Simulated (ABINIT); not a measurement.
# MgTe (F-43m): G0W0 with ABINIT, start to end, part 2 of 3

How does a plane-wave GW calculation on MgTe (F-43m) run from the first input to the gap?

ABINIT 10.8.3; LDA and many-body steps on it, plane waves. Known limits of the many-body steps: not at the basis limit; no spin-orbit coupling.

So far. Step 2 (Ground state): The gap is direct, at Γ.

## Step 3: Bands along the symmetry lines

Level of this step: DFT, LDA, plane waves, norm-conserving pseudopotentials (ABINIT).

Levels along a band path, at the cheap level, show where the edges lie and whether the meshes to come will hold them.

The input, run.abi:

```
acell 3*1.0 Angstrom
rprim 
  0.000000000000 3.231998823900 3.231998823900
  3.231998823900 0.000000000000 3.231998823900
  3.231998823900 3.231998823900 0.000000000000
ntypat 2
znucl 12 52
natom 2
typat 1 2
xred 
  0.000000000000 0.000000000000 0.000000000000
  0.750000000000 0.750000000000 0.750000000000
pp_dirpath "pseudos"
pseudos "Mg.upf, Te.upf"
ecut 39
iscf -2
irdden 1
kptopt 0
nkpt 50
kpt 
  0.00000000 0.00000000 0.00000000
  -0.06250000 -0.06250000 0.00000000
  -0.12500000 -0.12500000 0.00000000
  -0.18750000 -0.18750000 0.00000000
  -0.25000000 -0.25000000 0.00000000
  -0.31250000 -0.31250000 0.00000000
  -0.37500000 -0.37500000 0.00000000
  -0.43750000 -0.43750000 0.00000000
  -0.50000000 -0.50000000 0.00000000
  -0.48437500 -0.48437500 0.03125000
  -0.46875000 -0.46875000 0.06250000
  -0.45312500 -0.45312500 0.09375000
  -0.43750000 -0.43750000 0.12500000
  -0.42187500 -0.42187500 0.15625000
  -0.40625000 -0.40625000 0.18750000
  -0.39062500 -0.39062500 0.21875000
  -0.37500000 -0.37500000 0.25000000
  -0.37500000 0.00000000 0.37500000
  -0.32812500 0.00000000 0.32812500
  -0.28125000 0.00000000 0.28125000
  -0.23437500 0.00000000 0.23437500
  -0.18750000 0.00000000 0.18750000
  -0.14062500 0.00000000 0.14062500
  -0.09375000 0.00000000 0.09375000
  -0.04687500 0.00000000 0.04687500
  0.00000000 0.00000000 0.00000000
  0.00000000 0.00000000 0.06250000
  0.00000000 0.00000000 0.12500000
  0.00000000 0.00000000 0.18750000
  0.00000000 0.00000000 0.25000000
  0.00000000 0.00000000 0.31250000
  0.00000000 0.00000000 0.37500000
  0.00000000 0.00000000 0.43750000
  -0.00000000 -0.00000000 0.50000000
  -0.06250000 -0.03125000 0.46875000
  -0.12500000 -0.06250000 0.43750000
  -0.18750000 -0.09375000 0.40625000
  -0.25000000 -0.12500000 0.37500000
  -0.31250000 -0.15625000 0.34375000
  -0.37500000 -0.18750000 0.31250000
  -0.43750000 -0.21875000 0.28125000
  -0.50000000 -0.25000000 0.25000000
  -0.50000000 -0.28125000 0.21875000
  -0.50000000 -0.31250000 0.18750000
  -0.50000000 -0.34375000 0.15625000
  -0.50000000 -0.37500000 0.12500000
  -0.50000000 -0.40625000 0.09375000
  -0.50000000 -0.43750000 0.06250000
  -0.50000000 -0.46875000 0.03125000
  -0.50000000 -0.50000000 0.00000000
istwfk *1
nband 24
nbdbuf 2
tolwfr 1e-08
nstep 40
prtwf 0
prtvol 0
indata_prefix "in"
outdata_prefix "out"
tmpdata_prefix "tmp"
```

Command:

```console
$ OMP_NUM_THREADS=1 mpirun -n 8 abinit run.abi > log
```

Numbers of over 12 decimals in the logs are rounded to 6 here.

The log of the run:

```text
.Version 10.8.3 of ABINIT. v10.8.2 released Aug 2026.

 Symmetries : space group F-4 3 m (#216); Bravais cF (face-center cubic)
[... echo of the input left out ...]
== DATASET  1 ==================================================================
-   mpi_nproc: 8, omp_nthreads: 1 (-1 if OMP is not activated)

--- !DatasetInfo
iteration_state: {dtset: 1, }
dimensions: {natom: 2, nkpt: 50, mband: 24, nsppol: 1, nspinor: 1, nspden: 1, mpw: 5346, }
cutoff_energies: {ecut:  39.0, pawecutdg:  -1.0, }
electrons: {nelect:   3.40000000E+01, charge:   0.00000000E+00, occopt:   1.00000000E+00, tsmear:   1.00000000E-02, }

 Real(R)+Recip(G) space primitive vectors, cartesian coordinates (Bohr,Bohr^-1):
 R(1)=  0.0000000  6.1075926  6.1075926  G(1)= -0.0818653  0.0818653  0.0818653
 R(2)=  6.1075926  0.0000000  6.1075926  G(2)=  0.0818653 -0.0818653  0.0818653
 R(3)=  6.1075926  6.1075926  0.0000000  G(3)=  0.0818653  0.0818653 -0.0818653
 Unit cell volume ucvol=  4.5565924E+02 bohr^3
 Angles (23,13,12)=  6.00000000E+01  6.00000000E+01  6.00000000E+01 degrees

 getcut: wavevector=  0.0000  0.0000  0.0000  ngfft=  50  50  50
         ecut(hartree)=     39.000   => boxcut(ratio)=   2.05997

--- Pseudopotential description ------------------------------------------------
- Mg Generated using ONCVPSP code by D. R. Hamann
- 12.00000  10.00000  180309                  znucl, zion, pspdat
12 -1012 1 -1 1510                            pspcod,pspxc,lmax,lloc,mmax
     nproj     2     2     0
  pspatm : epsatm=    9.23542517
         --- l  ekb(1:nproj) -->
             0    2.239033   -0.828749
             1   -6.545315   -2.523783
 pspatm: atomic psp has been read  and splines computed

- Te Generated using ONCVPSP code by D. R. Hamann
- 52.00000  24.00000  180309                  znucl, zion, pspdat
12 -1012 2 -1 1278                            pspcod,pspxc,lmax,lloc,mmax
     nproj     2     2     2
  pspatm : epsatm=   29.40961451
         --- l  ekb(1:nproj) -->
             0    9.069423   -0.372756
[...]
pspatm: atomic psp has been read  and splines computed

--------------------------------------------------------------------------------

================================================================================
 prteigrs : about to open file out_EIG
 Non-SCF case, kpt    1 (  0.00000  0.00000  0.00000), residuals and eigenvalues=
  8.57E-09  1.25E-09  3.46E-09  6.77E-09  2.27E-09  2.89E-09  4.00E-09  7.42E-09
  1.58E-09  2.49E-09  8.83E-09  3.16E-09  6.99E-09  4.57E-09  2.35E-09  4.43E-09
  7.50E-09  3.40E-09  1.42E-09  2.07E-09  2.25E-09  1.08E-09  2.80E-09  2.62E-09
 -5.6904E+00 -3.8599E+00 -3.8599E+00 -3.8599E+00 -2.6438E+00 -1.4465E+00
 -1.4465E+00 -1.4465E+00 -1.1947E+00 -1.1947E+00 -1.1947E+00 -1.1944E+00
 -1.1944E+00 -2.8613E-01  9.1599E-02  9.1599E-02  9.1599E-02  1.7168E-01
[...]
Non-SCF case, kpt    2 ( -0.06250 -0.06250  0.00000), residuals and eigenvalues=
[...]
Non-SCF case, kpt    3 ( -0.12500 -0.12500  0.00000), residuals and eigenvalues=
[...]
Non-SCF case, kpt   49 ( -0.50000 -0.46875  0.03125), residuals and eigenvalues=
[...]
Non-SCF case, kpt   50 ( -0.50000 -0.50000  0.00000), residuals and eigenvalues=
[...]
-1.1947E+00 -2.5773E-01 -2.1259E-02  4.8053E-02  4.8053E-02  1.9168E-01
  2.1784E-01  4.4032E-01  4.4032E-01  4.4513E-01  5.1288E-01  5.1288E-01

--- !ResultsGS
iteration_state: {dtset: 1, }
comment   : Summary of ground state results
lattice_vectors:
- [  0.0000000,   6.1075926,   6.1075926, ]
- [  6.1075926,   0.0000000,   6.1075926, ]
- [  6.1075926,   6.1075926,   0.0000000, ]
lattice_lengths: [   8.63744,    8.63744,    8.63744, ]
lattice_angles: [ 60.000,  60.000,  60.000, ] # degrees, (23, 13, 12)
lattice_volume:   4.5565924E+02
convergence: {deltae:  0.000E+00, res2:  0.000E+00, residm:  9.991E-09, diffor:  0.000E+00, }
etotal    :  -3.40295117E+02
entropy   :   0.00000000E+00
fermie    :   9.15993920E-02
cartesian_stress_tensor: null
pressure_GPa: null
xred      :
- [  0.0000E+00,   0.0000E+00,   0.0000E+00, Mg]
- [  7.5000E-01,   7.5000E-01,   7.5000E-01, Te]
cartesian_forces: null
force_length_stats: {min: null, max: null, mean: null, }

 Integrated electronic density in atomic spheres:
 ------------------------------------------------
 Atom  Sphere_radius  Integrated_density
[...]
================================================================================

 ----iterations are completed or convergence reached----

 Mean square residual over all n,k,spin=   40.971E-10; max=  99.912E-10
 reduced coordinates (array xred) for    2 atoms
       0.000000000000      0.000000000000      0.000000000000
       0.750000000000      0.750000000000      0.750000000000

 cartesian coordinates (angstrom) at end:
    1      0.000000     0.000000     0.000000
    2      4.847998     4.847998     4.847998
 length scales=  1.889726125908  1.889726125908  1.889726125908 bohr
              =  1.000000000000  1.000000000000  1.000000000000 angstroms
 prteigrs : about to open file out_EIG
 Eigenvalues (hartree) for nkpt=  50  k points:
 kpt#   1, nband= 24, wtk=  1.00000, kpt=  0.0000  0.0000  0.0000 (reduced coord)
[...]
kpt#   2, nband= 24, wtk=  1.00000, kpt= -0.0625 -0.0625  0.0000 (reduced coord)
[...]
kpt#   3, nband= 24, wtk=  1.00000, kpt= -0.1250 -0.1250  0.0000 (reduced coord)
[...]
kpt#  49, nband= 24, wtk=  1.00000, kpt= -0.5000 -0.4687  0.0313 (reduced coord)
[...]
kpt#  50, nband= 24, wtk=  1.00000, kpt= -0.5000 -0.5000  0.0000 (reduced coord)
[...]
-1.19503   -1.19503   -1.19498   -1.19468   -1.19466   -0.25773   -0.02126    0.04805
   0.04805    0.19168    0.21784    0.44032    0.44032    0.44513    0.51288    0.51288

== END DATASET(S) ==============================================================
================================================================================

 -outvars: echo values of variables after computation  --------
            nband          24
             nkpt          50
          spgroup         216
 [... the other variables as echoed above ...]

 Calculation completed.
```

Elapsed: 15 s, on 8 MPI ranks of Arm Neoverse V1, shared host; peak memory 0.62 GiB.

Numbers from this step:

- gap: 2.179 eV
- k of the valence top: 0, 0, 0
- k of the conduction bottom: 0, 0, 0
- least direct gap: 2.179 eV

The gap is 2.179 eV, as in the run before at this level.

Electronic bands along the path, in eV, zero at the top of the highest filled band:

| point | band 14 | band 15 | band 16 | band 17 | band 18 | band 19 | band 20 | band 21 |
| --- | --- | --- | --- | --- | --- | --- | --- | --- |
| Γ | -10.28 | 0.00 | 0.00 | 0.00 | 2.18 | 5.41 | 5.41 | 5.41 |
| X | -9.51 | -3.07 | -1.19 | -1.19 | 2.72 | 3.44 | 9.49 | 9.49 |
| U | -9.52 | -2.82 | -1.96 | -0.96 | 3.34 | 5.12 | 7.79 | 7.87 |
| jump to K | -9.52 | -2.82 | -1.96 | -0.96 | 3.34 | 5.12 | 7.79 | 7.87 |
| Γ | -10.28 | 0.00 | 0.00 | 0.00 | 2.18 | 5.41 | 5.41 | 5.41 |
| L | -9.70 | -3.25 | -0.42 | -0.42 | 3.06 | 5.47 | 5.47 | 7.17 |
| W | -9.50 | -2.71 | -1.89 | -1.46 | 4.48 | 5.54 | 6.08 | 6.32 |
| X | -9.51 | -3.07 | -1.19 | -1.19 | 2.72 | 3.44 | 9.49 | 9.49 |

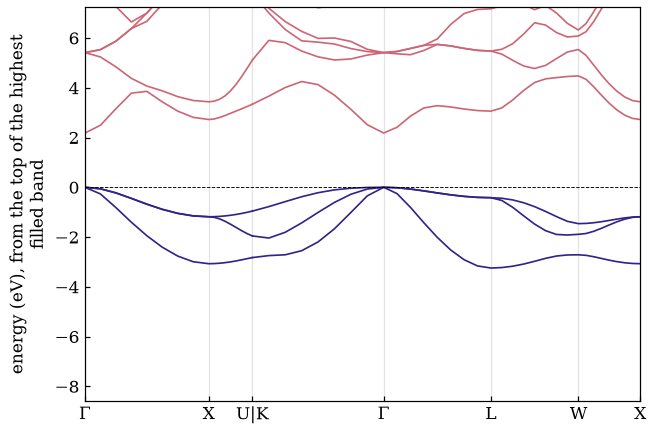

Electronic bands along the path; lines of filled and empty bands in two colours.

## Step 4: Empty states on the mesh, 4×4×4 mesh, 67 bands

The sums over transitions need many empty states on a uniform mesh; this step solves for them.

The input, run.abi:

```
acell 3*1.0 Angstrom
rprim 
  0.000000000000 3.231998823900 3.231998823900
  3.231998823900 0.000000000000 3.231998823900
  3.231998823900 3.231998823900 0.000000000000
ntypat 2
znucl 12 52
natom 2
typat 1 2
xred 
  0.000000000000 0.000000000000 0.000000000000
  0.750000000000 0.750000000000 0.750000000000
pp_dirpath "pseudos"
pseudos "Mg.upf, Te.upf"
ecut 39
ngkpt 4 4 4
nshiftk 1
shiftk 0 0 0
kptopt 1
chksymbreak 0
iscf -2
irdden 1
istwfk *1
nband 67
nbdbuf 6
tolwfr 1e-09
nstep 60
prtvol 0
indata_prefix "in"
outdata_prefix "out"
tmpdata_prefix "tmp"
```

The log of the run:

```text
.Version 10.8.3 of ABINIT. v10.8.2 released Aug 2026.

 Symmetries : space group F-4 3 m (#216); Bravais cF (face-center cubic)
[... echo of the input left out ...]
== DATASET  1 ==================================================================
-   mpi_nproc: 8, omp_nthreads: 1 (-1 if OMP is not activated)

--- !DatasetInfo
iteration_state: {dtset: 1, }
dimensions: {natom: 2, nkpt: 8, mband: 67, nsppol: 1, nspinor: 1, nspden: 1, mpw: 5346, }
cutoff_energies: {ecut:  39.0, pawecutdg:  -1.0, }
electrons: {nelect:   3.40000000E+01, charge:   0.00000000E+00, occopt:   1.00000000E+00, tsmear:   1.00000000E-02, }

 Real(R)+Recip(G) space primitive vectors, cartesian coordinates (Bohr,Bohr^-1):
 R(1)=  0.0000000  6.1075926  6.1075926  G(1)= -0.0818653  0.0818653  0.0818653
 R(2)=  6.1075926  0.0000000  6.1075926  G(2)=  0.0818653 -0.0818653  0.0818653
 R(3)=  6.1075926  6.1075926  0.0000000  G(3)=  0.0818653  0.0818653 -0.0818653
 Unit cell volume ucvol=  4.5565924E+02 bohr^3
 Angles (23,13,12)=  6.00000000E+01  6.00000000E+01  6.00000000E+01 degrees

 getcut: wavevector=  0.0000  0.0000  0.0000  ngfft=  50  50  50
         ecut(hartree)=     39.000   => boxcut(ratio)=   2.05997

--- Pseudopotential description ------------------------------------------------
- Mg Generated using ONCVPSP code by D. R. Hamann
- 12.00000  10.00000  180309                  znucl, zion, pspdat
12 -1012 1 -1 1510                            pspcod,pspxc,lmax,lloc,mmax
     nproj     2     2     0
  pspatm : epsatm=    9.23542517
         --- l  ekb(1:nproj) -->
             0    2.239033   -0.828749
             1   -6.545315   -2.523783
 pspatm: atomic psp has been read  and splines computed

- Te Generated using ONCVPSP code by D. R. Hamann
- 52.00000  24.00000  180309                  znucl, zion, pspdat
12 -1012 2 -1 1278                            pspcod,pspxc,lmax,lloc,mmax
     nproj     2     2     2
  pspatm : epsatm=   29.40961451
         --- l  ekb(1:nproj) -->
             0    9.069423   -0.372756
[...]
pspatm: atomic psp has been read  and splines computed

--------------------------------------------------------------------------------

================================================================================
 prteigrs : about to open file out_EIG
 Non-SCF case, kpt    1 (  0.00000  0.00000  0.00000), residuals and eigenvalues=
  4.49E-10  6.81E-10  6.37E-10  8.71E-10  5.43E-10  8.72E-11  1.79E-10  4.18E-10
  3.11E-10  1.27E-10  7.18E-10  3.81E-10  8.50E-10  7.21E-10  1.24E-10  1.53E-10
  3.28E-10  3.92E-10  2.55E-10  2.79E-10  8.63E-10  2.85E-10  2.83E-10  6.96E-10
[...]
-5.6904E+00 -3.8599E+00 -3.8599E+00 -3.8599E+00 -2.6438E+00 -1.4465E+00
 -1.4465E+00 -1.4465E+00 -1.1947E+00 -1.1947E+00 -1.1947E+00 -1.1944E+00
 -1.1944E+00 -2.8613E-01  9.1599E-02  9.1599E-02  9.1599E-02  1.7168E-01
[...]
1.3142E+00  1.3142E+00  1.3142E+00  1.3530E+00  1.3530E+00  1.3530E+00
  1.3664E+00  1.3664E+00  1.3664E+00  1.4515E+00  1.5081E+00  1.5081E+00
  1.5109E+00
 prteigrs : prtvol=0 or 1, do not print more k-points.

--- !ResultsGS
iteration_state: {dtset: 1, }
comment   : Summary of ground state results
lattice_vectors:
- [  0.0000000,   6.1075926,   6.1075926, ]
- [  6.1075926,   0.0000000,   6.1075926, ]
- [  6.1075926,   6.1075926,   0.0000000, ]
lattice_lengths: [   8.63744,    8.63744,    8.63744, ]
lattice_angles: [ 60.000,  60.000,  60.000, ] # degrees, (23, 13, 12)
lattice_volume:   4.5565924E+02
convergence: {deltae:  0.000E+00, res2:  0.000E+00, residm:  9.997E-10, diffor:  0.000E+00, }
etotal    :  -3.40295117E+02
entropy   :   0.00000000E+00
fermie    :   9.15993920E-02
cartesian_stress_tensor: null
pressure_GPa: null
xred      :
- [  0.0000E+00,   0.0000E+00,   0.0000E+00, Mg]
- [  7.5000E-01,   7.5000E-01,   7.5000E-01, Te]
cartesian_forces: null
force_length_stats: {min: null, max: null, mean: null, }

 Integrated electronic density in atomic spheres:
 ------------------------------------------------
 Atom  Sphere_radius  Integrated_density
[...]
================================================================================

 ----iterations are completed or convergence reached----

 Mean square residual over all n,k,spin=   44.425E-11; max=  99.973E-11
 reduced coordinates (array xred) for    2 atoms
[...]
0.750000000000      0.750000000000      0.750000000000

 cartesian coordinates (angstrom) at end:
    1      0.000000     0.000000     0.000000
    2      4.847998     4.847998     4.847998
 length scales=  1.889726125908  1.889726125908  1.889726125908 bohr
              =  1.000000000000  1.000000000000  1.000000000000 angstroms
 prteigrs : about to open file out_EIG
 Eigenvalues (hartree) for nkpt=   8  k points:
 kpt#   1, nband= 67, wtk=  0.01563, kpt=  0.0000  0.0000  0.0000 (reduced coord)
[...]
1.26893    1.30038    1.30038    1.30038    1.31239    1.31239    1.31421    1.31421
   1.31421    1.35296    1.35296    1.35296    1.36644    1.36644    1.36644    1.45150
   1.50805    1.50813    1.51087
 prteigrs : prtvol=0 or 1, do not print more k-points.

== END DATASET(S) ==============================================================
================================================================================

 -outvars: echo values of variables after computation  --------
            nband          67
             nkpt           8
          spgroup         216
 [... the other variables as echoed above ...]

 Calculation completed.
```

The job ended after 9.5 s (8 MPI ranks; peak memory 0.59 GiB; 75 s of CPU time).

This step gave:

- gap: 2.179 eV
- k of the valence top: 0, 0, 0
- k of the conduction bottom: 0, 0, 0
- least direct gap: 2.179 eV
- k points computed: 8
- lowest point of the top converged band, above the valence top: 34.69 eV

On this mesh the gap is 2.179 eV.

## Step 5: Screening, 4×4×4 mesh, 61 bands, screening to 106.1 eV

The RPA dielectric matrix is built and inverted for each q.

This step: RPA screening on LDA, plane waves, norm-conserving pseudopotentials.

Edit run.abi of step 4 so:

```diff
@@ -20,10 +20,11 @@
 chksymbreak 0
-iscf -2
-irdden 1
 istwfk *1
-nband 67
-nbdbuf 6
-tolwfr 1e-09
-nstep 60
-prtvol 0
+occopt 1
+irdwfk 1
+optdriver 3
+nband 61
+ecuteps 3.9
+inclvkb 2
+awtr 1
+symchi 1
 indata_prefix "in"
```

The log of the run:

```text
.Version 10.8.3 of ABINIT. v10.8.2 released Aug 2026.

 Symmetries : space group F-4 3 m (#216); Bravais cF (face-center cubic)
[... echo of the input left out ...]
== DATASET  1 ==================================================================
-   mpi_nproc: 8, omp_nthreads: 1 (-1 if OMP is not activated)

--- !DatasetInfo
iteration_state: {dtset: 1, }
dimensions: {natom: 2, nkpt: 8, mband: 61, nsppol: 1, nspinor: 1, nspden: 1, mpw: 5346, }
cutoff_energies: {ecut:  39.0, pawecutdg:  -1.0, }
electrons: {nelect:   3.40000000E+01, charge:   0.00000000E+00, occopt:   1.00000000E+00, tsmear:   1.00000000E-02, }

 SCREENING: Calculation of the susceptibility and dielectric matrices

 Based on a program developped by R.W. Godby, V. Olevano, G. Onida, and L. Reining.
 Incorporated in ABINIT by V. Olevano, G.-M. Rignanese, and M. Torrent.
.Using double precision arithmetic ; gwpc =  8

[... cell and pseudopotentials left out ...]
--------------------------------------------------------------------------------

 ==== K-mesh for the wavefunctions ====
 Number of points in the irreducible wedge :     8
[... list of points left out ...]
 Together with 24 symmetry operations and time-reversal symmetry
 yields    64 points in the full Brillouin Zone.

 ==== Q-mesh for the screening function ====
 Number of points in the irreducible wedge :     8
[... list of points left out ...]
 Together with 24 symmetry operations and time-reversal symmetry
 yields    64 points in the full Brillouin Zone.

 setmesh: FFT mesh size selected  =    32x   32x   32
          total number of points  =        32768

 vcoul_init : cutoff-mode = AUXILIARY_FUNCTION
 q-points for optical limit:   1
     1)      0.000010    0.000020    0.000030

- screening: taking advantage of time-reversal symmetry
- Maximum band index for partially occupied states nbvw = 17
- Remaining bands to be divided among processors   nbcw = 44
- Number of bands treated by each node ~5

 Number of electrons calculated from density =   34.0000; Expected =   34.0000
 average of density, n =  0.074617
 r_s =    1.4735
 omega_plasma =   26.3497 [eV]

 calculating chi0 at frequencies [eV] :
  1    0.000000E+00    0.000000E+00
  2    0.000000E+00    2.634966E+01

--------------------------------------------------------------------------------
  q-point number  1        q = ( 0.000000, 0.000000, 0.000000) [r.l.u.]
--------------------------------------------------------------------------------
[... chi0 elements left out ...]
 For q-point:  0.000010 0.000020 0.000030
  dielectric constant =   6.5791
  dielectric constant without local fields =   7.7351

  Average fulfillment of the sum rule on Im[epsilon] for q-point    1 :     32.40  [%]
[... wings left out ...]
  q-point number  2        q = ( 0.250000, 0.000000, 0.000000) [r.l.u.]
--------------------------------------------------------------------------------
[... chi0 elements left out ...]
  Average fulfillment of the sum rule on Im[epsilon] for q-point    2 :     41.00  [%]

 [... 6 further q-points ...]
```

Elapsed: 12 s, on 8 MPI ranks; peak memory 1.6 GiB.

This step gave:

```yaml
eps_infinity_with_local_fields_on_this_mesh_along_the_program_s_q_direction: 6.579
the_same_without_local_fields: 7.735
plasma_frequency: 26.35 eV
plane_waves_in_the_screening_matrix: 169
```

Local fields lower ε∞ by 15 %.

(Continued in part 3 of 3.)

[Paths, hosts, dates, memory and timing lines, banners, echoed tables and standing remarks are left out of the program output.]

[Logs are printed without paths, hosts, clocks, repeated set-up lines and the standing remarks that a program may print on its own settings, such as how far it seeks lower states.]

[Runs of the session that timed out or met a known fault of the program may be left out.]

[Hosts, paths, dates, database ids (printed as entryN), source tags and the programs' standing remarks are cut or masked in the printed files.]

[G0W0 gaps are taken among the corrected bands and points alone; a level outside them can change the order at an edge.]

[Where the unnamed code stands beside ABINIT at settings called matched, ABINIT's density can come from a denser mesh and the files from another edition; pairs whose starting gaps differed by over 0.03 eV were left out, so agreement reads better than it is.]
